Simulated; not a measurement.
# CoSb₂O₆: which moments are parallel?

CoSb₂O₆ in the tetragonal space group P4₂/mnm. Collinear spins, PBEsol+U. Red arrows stand for moments up, blue ones for moments down; the arrows' direction in space is only a way to draw them. Other atoms are drawn small. Thin lines mark a cell that repeats in the calculation.

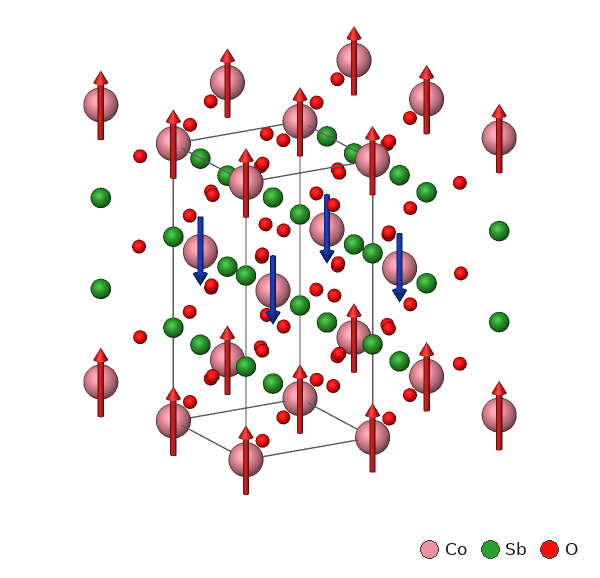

The Co atoms carry 2.55 μB each, as the program attributes them to the atoms. Counted once each, as many moments point up as down, so the order is antiferromagnetic; the picture shows some atoms more than once. Seen from any one Co atom, all four Co at 4.65 Å are parallel; all eight Co at 5.69 Å are antiparallel; all four Co at 6.58 Å are parallel. Whether this order is the lowest in energy takes runs of other orders to tell.

Measured cost: 2.8 s on 1 × NVIDIA GB200 (shared by up to 2 runs) with 32 threads of Arm Neoverse V2, shared host (SCF, PBEsol+U, spin-polarised, CoSb2O6, 18 atoms, k-mesh 6×6×4, cutoff 420 eV).
